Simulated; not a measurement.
**Field-gradient calculation, with input and output: Hf3N4 (part 1 of 2)**

- system: Hf3N4 (I-43d, 14 atoms in the cell)
- method: DFT, PBE, plane waves, PAW, no spin polarisation

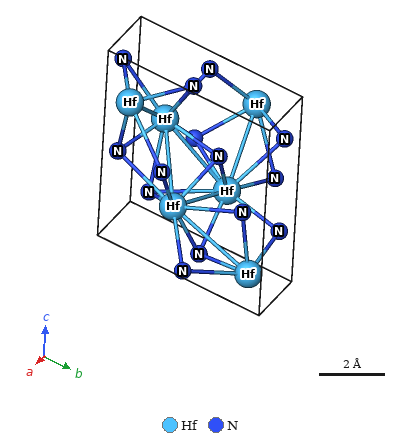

**Figure 1.** The structure as given in the input (ball-and-stick view of the cell of the calculation, seen slightly off an axis).

## Input
```yaml
crystal:
  lattice:
    - [-3.3505, 3.3505, 3.3505]
    - [3.3505, -3.3505, 3.3505]
    - [3.3505, 3.3505, -3.3505]
  atoms:
    - { symbol: Hf, position: [0.25, 0.625, 0.375] }
    - { symbol: Hf, position: [0.375, 0.25, 0.625] }
    - { symbol: Hf, position: [0.75, 0.875, 0.125] }
    - { symbol: Hf, position: [0.125, 0.75, 0.875] }
    - { symbol: Hf, position: [0.625, 0.375, 0.25] }
    - { symbol: Hf, position: [0.875, 0.125, 0.75] }
    - { symbol: "N", position: [0.1355620542, 0.1355620542, 0.1355620542] }
    - { symbol: "N", position: [0.8644379458, 0.5, 0.0] }
    - { symbol: "N", position: [0.5, 0.0, 0.3644379458] }
    - { symbol: "N", position: [0.0, 0.8644379458, 0.5] }
    - { symbol: "N", position: [0.3644379458, 0.5, 0.0] }
    - { symbol: "N", position: [0.6355620542, 0.6355620542, 0.6355620542] }
    - { symbol: "N", position: [0.0, 0.3644379458, 0.5] }
    - { symbol: "N", position: [0.5, 0.0, 0.8644379458] }
kpoints:
  mp_grid: { grid: [6, 6, 6] }
scf:
  occupations: { method: fermi_dirac, width: 0.02 }
  initial_density: { chi_scale: 0.0 }
hamiltonian:
  xc: pbe
  pseudopotentials: { kind: paw, frozen_core: stored }
output:
  forces: true
  stress: true
  populations: true
  efg: { quadrupole_moments_barn: { Hf: 3.365, "N": 0.02044 } }
  write_density: true
  write_potential: true
  elf: true
  volumetric_format: npy
```

Machine: 1 thread of AMD EPYC (Zen 5), 64 GiB of memory available, shared host.

Run as:
```bash
dft run input.yaml --threads 1 --pin off --max-ram 3072MiB --backend cpu --events-out ev --progress --plain --runs-dir out
```

## The program's output
```
Hf: output.efg is read without spin–orbit coupling, which moves field gradients at and beside such atoms by some per cent and up to a factor of two; PAW files take it under magnetization.noncollinear and magnetization.spin_orbit
Engine: dft, x86_64-unknown-linux-gnu
Pseudopotentials: kind: paw
Pseudopotential: Hf, paw, valence charge 26, recommended cutoff 420 eV (normal), Hf.paw
Pseudopotential: N, paw, valence charge 5, recommended cutoff 420 eV (normal), N.paw
Functional definition: PBE
  parameter kappa = 0.804
  parameter beta = 0.06672455060314922
  exchange = pbe_x(kappa = kappa, mu = beta*pi^2/3)
  correlation = pbe_c(beta = beta)
Crystal: 14 atoms, lattice volume = 150.449 Å³
Basis set: ecut = 420 eV, 2899 PW (Γ), exchange–correlation on 80×80×80 points (8 copies of the dense FFT grid, shifted against one another)
Bands: 118, of which v1, the nominal top of the filled ones, is band 98 counted from 1 (97 counted from 0)
Symmetry: 24 space group operations
Space group: I-43d (ITA 220), of the structure as read, at distance tolerance 5.3e-5 Å
k-points: 16 of 216 (time reversal used)
Non-local potential: Hf, projectors of the file, l = 0: 3, l = 1: 2, l = 2: 2, l = 3: 3
Non-local potential: N, projectors of the file, l = 0: 2, l = 1: 2, l = 2: 1
PAW form: soft (Blöchl's): semilocal exchange-correlation on the pseudo side does not see the compensation charge
PAW one-centre angular grid: Hf, 590 points (default); XC on 64 Gauss nodes
PAW one-centre angular grid: N, 110 points (default); XC on 64 Gauss nodes
Initial density: superposition of atomic densities (chi_scale 0, normalization cell)
Initial wavefunctions: pseudopotential atomic-orbital guess
Functional: x = pbe(κ = 0.804, μ = 0.2195149727645171), c = pbe(β = 0.06672455060314922)
SCF iter   1: F=—  HF=-97438.989150 eV  |F-HF|=—  |Δ(HF+E_count)|=         —  Δρ=1.88e-1  dr2=6.82e1  ethr=3.10e-3  ⟨swp⟩=4.2  Hψ=5292  notcnv=0  defer=5
preconditioner: auto → Resta (q_TF=auto, 2.851 Å⁻¹)  ε∞=6.6  [insulator: Δε(μ)=3.814 eV  Ē_g=17.307 eV  σ=0.020 eV  W_gap=1.00  n_scr=54 (ndim 8)  ℏωp=41.1 eV  f_vac=0.000  D(μ)=0.00/eV (n_scr^D=0)  ε∞_Penn≈6.6]
SCF iter   2: F=—  HF=-97422.009352 eV  |F-HF|=—  |Δ(HF+E_count)|=    1.70e1  Δρ=4.93e-2  dr2=2.29e0  ethr=3.10e-3  ⟨swp⟩=3.0  Hψ=3539  notcnv=0  defer=236
SCF iter   3: F=—  HF=-97421.445636 eV  |F-HF|=—  |Δ(HF+E_count)|=   5.64e-1  Δρ=2.91e-2  dr2=7.74e-1  ethr=1.17e-3  ⟨swp⟩=2.0  Hψ=3316  notcnv=0  defer=236
SCF iter   4: F=—  HF=-97421.363658 eV  |F-HF|=—  |Δ(HF+E_count)|=   8.20e-2  Δρ=1.09e-2  dr2=7.74e-2  ethr=3.95e-4  ⟨swp⟩=2.0  Hψ=3828  notcnv=0  defer=236
SCF iter   5: F=—  HF=-97421.334540 eV  |F-HF|=—  |Δ(HF+E_count)|=   2.91e-2  Δρ=2.35e-3  dr2=3.86e-3  ethr=3.95e-5  ⟨swp⟩=2.1  Hψ=2911  notcnv=0  defer=236
SCF iter   6: F=—  HF=-97421.334542 eV  |F-HF|=—  |Δ(HF+E_count)|=   1.20e-6  Δρ=4.97e-4  dr2=2.87e-4  ethr=1.97e-6  ⟨swp⟩=2.0  Hψ=2836  notcnv=0  defer=236
SCF iter   7: F=—  HF=-97421.334503 eV  |F-HF|=—  |Δ(HF+E_count)|=   3.90e-5  Δρ=1.15e-4  dr2=2.20e-5  ethr=1.46e-7  ⟨swp⟩=2.0  Hψ=3217  notcnv=0  defer=236
SCF iter   8: F=—  HF=-97421.334565 eV  |F-HF|=—  |Δ(HF+E_count)|=   6.24e-5  Δρ=2.51e-5  dr2=8.40e-7  ethr=1.12e-8  ⟨swp⟩=2.0  Hψ=3220  notcnv=0  defer=236
SCF iter   9: F=-97421.334565 eV  HF=-97421.334565 eV  |F-HF|=2.71e-8  |Δ(HF+E_count)|=   1.02e-7  Δρ=5.70e-6  dr2=4.77e-8  ethr=5.10e-11  ⟨swp⟩=14.1  Hψ=14377  notcnv=0
SCF 1 converged in 9 iterations: F = -97421.334565 eV  dr2 = 4.77e-8
  greatest PAW one-centre occupation: 0.999 electrons in one spin orbital (limit 2), on the Hf atom at site 5 (counted from 0), in its partial waves of l = 0
SCF converged after 9 iterations
Free energy (F): -97421.334565 eV
Harris-Foulkes:  -97421.334565 eV  (|F-HF|=2.71e-8)
Internal energy: -97421.334565 eV  (E = F + TS)
E sigma→0 (E₀):  -97421.334565 eV
Fermi energy:    21.789659 eV
--- Per-component energies (eV) ---
  E_band       = 1000.164064
  E_kinetic    = 3587.019072
  E_local      = -29089.782229  (includes V_loc(G=0)·N_el)
  E_nonlocal   = -7096.586950
  E_hartree    = 13713.676208
  E_xc         = -2288.801784
  E_vxc        = -2219.613341  (∫ρ·V_xc dr)
  E_paw        = -42581.117112  (= ΣΔE_a)
  E_vpaw       = 8391.793194  (= ΣTr[D̂ρ^β])
  E_aug_tail   = 0.000770  (compensation charges beyond the density's cutoff)
  E_ewald      = -33665.742539
  E_smearing   = -0.000000  (= −TS)
  E_closure    = -0.000000  (closes the sum)
  Σ components = -97421.334565   (vs F -97421.334565, Δ=0.00e0)
--- Forces (eV/Å), atoms counted from 1 ---
  atom   1  Hf    -0.00000000    -0.00000000     0.00000000
  atom   2  Hf    -0.00000000     0.00000000    -0.00000000
  atom   3  Hf    -0.00000000    -0.00000000     0.00000000
  atom   4  Hf    -0.00000000    -0.00000000    -0.00000000
  atom   5  Hf    -0.00000000     0.00000000    -0.00000000
  atom   6  Hf    -0.00000000    -0.00000000     0.00000000
  atom   7  N      0.00638520     0.00638520     0.00638520
  atom   8  N      0.00638520    -0.00638520    -0.00638520
  atom   9  N     -0.00638520    -0.00638520     0.00638520
  atom  10  N     -0.00638520     0.00638520    -0.00638520
  atom  11  N      0.00638520    -0.00638520    -0.00638520
  atom  12  N      0.00638520     0.00638520     0.00638520
  atom  13  N     -0.00638520     0.00638520    -0.00638520
  atom  14  N     -0.00638520    -0.00638520     0.00638520
  max |Σ_I F_I| component: 2.26e-17 eV/Å
--- Stress (GPa, compression-positive) ---
        3.387787       0.000000       0.000000
        0.000000       3.387787       0.000000
        0.000000       0.000000       3.387787
  P = ⅓ Tr σ = 3.3878 GPa (33.878 kbar)
--- PAW observables at the nuclei: V_zz in 10²¹ V/m², potentials from the cell's mean, atoms counted from 1 ---
  atom   1  Hf V_zz =   +25.231329   η = 0.0000   by run symmetry: allowed   C_q = +2052.9556 MHz
            electrostatic potential = -14185.402808 V   contact ρ = none
  atom   2  Hf V_zz =   +25.231329   η = 0.0000   by run symmetry: allowed   C_q = +2052.9556 MHz
            electrostatic potential = -14185.402808 V   contact ρ = none
  atom   3  Hf V_zz =   +25.231329   η = 0.0000   by run symmetry: allowed   C_q = +2052.9556 MHz
            electrostatic potential = -14185.402808 V   contact ρ = none
  atom   4  Hf V_zz =   +25.231329   η = 0.0000   by run symmetry: allowed   C_q = +2052.9556 MHz
            electrostatic potential = -14185.402808 V   contact ρ = none
  atom   5  Hf V_zz =   +25.231329   η = 0.0000   by run symmetry: allowed   C_q = +2052.9556 MHz
            electrostatic potential = -14185.402808 V   contact ρ = none
  atom   6  Hf V_zz =   +25.231329   η = 0.0000   by run symmetry: allowed   C_q = +2052.9556 MHz
            electrostatic potential = -14185.402808 V   contact ρ = none
  atom   7  N  V_zz =    +0.804663   η = 0.0000   by run symmetry: allowed   C_q = +0.3977 MHz
            electrostatic potential = -527.958560 V   contact ρ = none
  atom   8  N  V_zz =    +0.804663   η = 0.0000   by run symmetry: allowed   C_q = +0.3977 MHz
            electrostatic potential = -527.958560 V   contact ρ = none
  atom   9  N  V_zz =    +0.804663   η = 0.0000   by run symmetry: allowed   C_q = +0.3977 MHz
            electrostatic potential = -527.958560 V   contact ρ = none
  atom  10  N  V_zz =    +0.804663   η = 0.0000   by run symmetry: allowed   C_q = +0.3977 MHz
            electrostatic potential = -527.958560 V   contact ρ = none
  atom  11  N  V_zz =    +0.804663   η = 0.0000   by run symmetry: allowed   C_q = +0.3977 MHz
            electrostatic potential = -527.958560 V   contact ρ = none
  atom  12  N  V_zz =    +0.804663   η = 0.0000   by run symmetry: allowed   C_q = +0.3977 MHz
            electrostatic potential = -527.958560 V   contact ρ = none
  atom  13  N  V_zz =    +0.804663   η = 0.0000   by run symmetry: allowed   C_q = +0.3977 MHz
            electrostatic potential = -527.958560 V   contact ρ = none
  atom  14  N  V_zz =    +0.804663   η = 0.0000   by run symmetry: allowed   C_q = +0.3977 MHz
            electrostatic potential = -527.958560 V   contact ρ = none
--- Band table (eV; the first three rows and the last of 16) ---
  k-point 0: bands = ["-40.3130", "-40.2576", "-40.2576", "-40.2576", "-40.2370", "-40.2370", "-9.4240", "-9.4240", "-9.4240", "-9.3361", "-9.3361", "-9.3361", "-9.3196", "-8.9521", "-8.9521", "-8.9521", "-8.9374", "-8.9374", "-8.7368", "-8.7368", "-8.7368", "-8.7163", "-8.7163", "-8.7163", "5.2267", "6.8063", "8.0899", "8.0899", "8.0899", "8.1116", "8.1116", "8.1116", "9.7910", "9.8024", "9.8024", "9.8024", "9.8072", "9.8072", "9.8086", "9.8086", "9.8086", "9.8089", "9.8089", "9.8089", "9.8172", "9.8225", "9.8225", "9.8225", "9.8237", "9.8237", "9.8237", "9.8323", "9.8323", "9.8451", "9.8451", "9.8469", "9.8469", "9.8469", "9.8640", "9.8640", "9.8640", "9.8644", "9.8644", "9.8644", "9.8710", "9.8755", "9.8755", "9.8755", "9.9483", "9.9483", "9.9483", "10.0205", "10.0205", "10.0205", "14.9469", "14.9469", "14.9469", "15.0160", "15.0160", "16.2988", "16.2988", "16.5421", "17.8597", "17.8597", "17.8597", "18.5093", "18.5093", "18.5093", "18.6334", "19.6167", "19.6167", "19.6167", "19.9101", "19.9101", "19.9101", "21.2593", "21.2593", "21.2593", "22.3112", "22.3112", "22.9917", "22.9917", "22.9917", "25.0954", "25.0954", "25.0954", "26.3915", "26.3915", "26.3915", "26.8899", "26.8899", "26.8899", "27.0284", "27.0284", "27.0284", "27.0839", "27.3041", "27.3041"]
  k-point 1: bands = ["-40.3088", "-40.2599", "-40.2581", "-40.2579", "-40.2381", "-40.2371", "-9.4470", "-9.4387", "-9.4013", "-9.3802", "-9.2833", "-9.2781", "-9.2454", "-9.0530", "-9.0011", "-8.9501", "-8.8828", "-8.8478", "-8.8012", "-8.7656", "-8.7628", "-8.7321", "-8.7181", "-8.7110", "5.4225", "6.8722", "7.9364", "8.0004", "8.0375", "8.0423", "8.0777", "8.0877", "9.7928", "9.7987", "9.7989", "9.8000", "9.8011", "9.8051", "9.8055", "9.8064", "9.8083", "9.8117", "9.8133", "9.8137", "9.8175", "9.8179", "9.8200", "9.8227", "9.8268", "9.8289", "9.8314", "9.8366", "9.8369", "9.8423", "9.8429", "9.8461", "9.8490", "9.8496", "9.8606", "9.8615", "9.8631", "9.8647", "9.8665", "9.8670", "9.8690", "9.8727", "9.8745", "9.8760", "9.9273", "9.9414", "9.9495", "9.9963", "10.0053", "10.0069", "14.6340", "14.8818", "15.2372", "15.4681", "15.6206", "16.3816", "16.4359", "16.5871", "17.7094", "17.7348", "17.8818", "18.4664", "18.4785", "18.4862", "18.5163", "19.4293", "19.4371", "19.5134", "19.5705", "19.6214", "19.9001", "20.6964", "20.9722", "21.1642", "22.6814", "22.7624", "23.2770", "23.3198", "23.4202", "24.7850", "24.9350", "24.9907", "26.2162", "26.2691", "26.3212", "26.7622", "26.8717", "27.1552", "27.2155", "27.3352", "27.3723", "27.3899", "27.4744", "27.6564"]
```

Time and hardware: the run behind this (14 atoms in its input) took 13 s of wall time on one thread of AMD EPYC 9R45 (Zen 5). The machine was shared, so the time is rough. The program was a development build.
